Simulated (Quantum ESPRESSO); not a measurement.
## Pd (Palladium): heat capacity C_V against temperature, fitted and tested on a withheld row

System: Pd (Palladium), 1 Pd in the cell, space group Fm-3m. Cell as run: a = 2.738, b = 2.738, c = 2.738 Å, angles 60.0, 60.0, 60.0°, 1 atoms. From the study “Pd (Palladium): electron-phonon coupling”.

Method: DFT PBEsol, scalar-relativistic, plane waves, PseudoDojo norm-conserving pseudopotentials (Quantum ESPRESSO 7.5). Settings shared by all rows: cutoff 82 Ry, 16×16×16 k-mesh, Marzari-Vanderbilt occupations, smearing width 0.02 Ry, 4×4×4 q-mesh, acoustic sum rule “crystal”, DOS mesh 20×20×20. These are harmonic frequencies at zero temperature: anharmonic shifts and linewidths and thermal expansion are left out.

Harmonic thermodynamic functions per atom, summed over the density of states scaled to three modes an atom; melting is ignored.

The table, with one value held back:

```csv
temperature (K),heat capacity C_V (J/mol-atom/K)
0,0.00
50,7.57
100,17.03
200,22.49
300,23.80
400,24.29
500,24.52
600,24.65
700,24.73
800,24.78
900,24.81
1000,?
```

In doubt: a PseudoDojo file used here is known to give poor structures and forces, which bears on pressures, cells, forces and phonons.

Q: What heat capacity C_V should the row at temperature = 1000 K hold? Fit a suitable law to the other rows.

**Law.** At high temperature the harmonic heat capacity approaches 3R as C_V = 3R (1 − Θ²/20T² + b/T⁴), a parabola in 1/T², with Θ the second-moment Debye temperature. Only rows above 0.85 × 3R are used. In symbols, C_V = c0 + c1 w + c2 w², w = 10⁴/T², with heat capacity C_V in J/mol-atom/K.

**Fit.** Least squares on 8 rows gives c0 = 24.9442, c1 = -10.6882 and c2 = 3.4866.

```
temperature (K)         w  computed     fit  computed − fit
            200      0.25     22.49  22.490           0.000
            300   0.11111     23.80  23.800           0.000
            400    0.0625     24.29  24.290           0.000
            500      0.04     24.52  24.522          -0.002
            600  0.027778     24.65  24.650           0.000
            700  0.020408     24.73  24.728           0.002
            800  0.015625     24.78  24.778           0.002
            900  0.012346     24.81  24.813          -0.003
```

The intercept, 24.94, stands against 3R = 24.94 J/(mol K). From the linear term, Θ = √(−20 × 10⁴ c1 / c0) = 293 K.

**Prediction.** At temperature = 1000 K, w = 0.01, so the law predicts 24.838 J/mol-atom/K. The computed value is 24.84 J/mol-atom/K, within one unit of its last digit of the prediction. The row lies beyond the fitted rows, so this is an extrapolation. The miss is of the size of the rounding of the printed values.

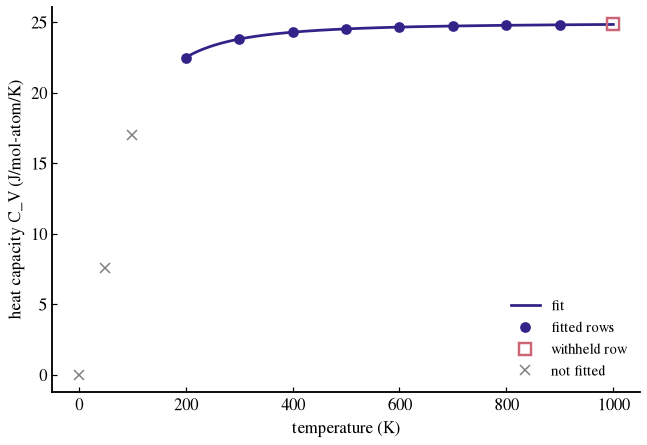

The rows, the fitted law and the withheld row.

Measured cost of this study's runs, whether or not they are used above (PBEsol, Pd, 1 atom, k-mesh 16×16×16, cutoff 82 Ry, q-mesh 4×4×4), on shared hosts:

| program | run | hardware | wall time |
| --- | --- | --- | --- |
| Quantum ESPRESSO's ph.x | phonons by linear response | 4 MPI ranks of Arm Neoverse V1 | 68 min |
| Quantum ESPRESSO's matdyn.x | phonon density of states, Eliashberg function | 1 thread of Arm Neoverse V1 | 38 s |

Each time is that of one step. Some steps read the files of earlier runs, which need not all be listed here.

[Host names and launcher messages were left out of these logs when they were recorded.]

[Logs are printed without paths, hosts, clocks, repeated set-up lines and the standing remarks that a program may print on its own settings, such as how far it seeks lower states.]

[Hosts, paths, dates, database ids (printed as entryN), source tags and the programs' standing remarks are cut or masked in the printed files.]
